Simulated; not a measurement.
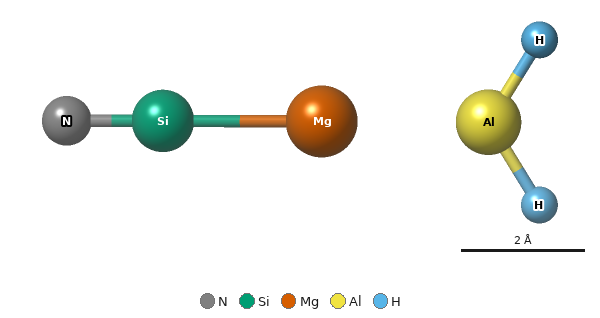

**Figure 1.** The input geometry (ball-and-stick view, seen on its broad side). Sticks mark near contacts.

**Single-point calculation of AlMgSiNH₂**

The run: single-point calculation of AlMgSiNH₂. Method and program: RKS B3LYP-D4/def2-TZVPP.

The geometry is a minimum found at another level. The geometry comes from this level: PBE0-D4/def2-TZVP.

**Input**
```yaml
crystal:
  periodic: [false, false, false]
  atoms:
    - {symbol: N, position_ang: [1.889269, -3.859496, 1.830961]}
    - {symbol: Si, position_ang: [1.261761, -2.557968, 1.222907]}
    - {symbol: Mg, position_ang: [0.209472, -0.421647, 0.204379]}
    - {symbol: Al, position_ang: [-0.895743, 1.822752, -0.868002]}
    - {symbol: H, position_ang: [-0.705725, 2.188738, -2.406467]}
    - {symbol: H, position_ang: [-1.759034, 2.827631, 0.016221]}
basis:
  gaussian: {orbitals: def2-TZVPP}
hamiltonian: {xc: {name: B3LYP}, dispersion: d4}
```

Hardware: 2 threads of AMD EPYC, 31 GiB of memory available, shared host.

Launch command:
```bash
dft run in.yaml --threads 2 --pin off --events-out ev --progress --plain --max-ram 4352MiB
```

**Output**
```
Functional definition: B3LYP
  name "B3LYP"
  cite "Stephens, Devlin, Chabalowski & Frisch, J. Phys. Chem. 98, 11623 (1994) doi:10.1021/j100096a001"
  cite "Becke, Phys. Rev. A 38, 3098 (1988) doi:10.1103/PhysRevA.38.3098"
  cite "Lee, Yang & Parr, Phys. Rev. B 37, 785 (1988) doi:10.1103/PhysRevB.37.785"
  cite "Vosko, Wilk & Nusair, Can. J. Phys. 58, 1200 (1980) doi:10.1139/p80-159"
  parameter a0 = 0.2
  parameter ax = 0.72
  parameter ac = 0.81
  exchange = (1 - a0 - ax)*slater_x + ax*b88_x + a0*exact_x
  correlation = (1 - ac)*vwn_rpa_c + ac*lyp_c
1145 factors; their error is unknown
mean field evaluation 1: about -21419.2214 eV, gradient 9.3e1 eV
mean field evaluation 2: about -21187.2596 eV, gradient 2.0e2 eV
mean field evaluation 4: about -21440.3194 eV, gradient 1.7e1 eV
mean field evaluation 8: about -21441.1130 eV, gradient 1.5e-1 eV
mean field evaluation 16: about -21441.1475 eV, gradient 2.6e-5 eV
mean field -21441.14745579 eV, -787.9476356686 hartree, gradient 3.2e-5 eV, S^2 0.000000; 0 other end points of the search recorded, 0 dependent functions left out
reference -21441.14774911 eV, -787.9476464480 hartree; 24, 24 occupied and 151, 151 virtual orbitals, 1145 factors
Total energy: -21441.32190711 eV, -787.9540466364 hartree
```

**Results in brief**

| quantity | value |
| --- | --- |
| outcome | converged |
| total energy | −21441.3219 eV |
| mean-field energy | −21441.1477 eV |
| dispersion energy | −0.1742 eV |
| SCF solution under orbital rotations | stable |
| wall time | 3.4 s (CPU time 6.4 s) |
| peak memory | 0.38 GiB |
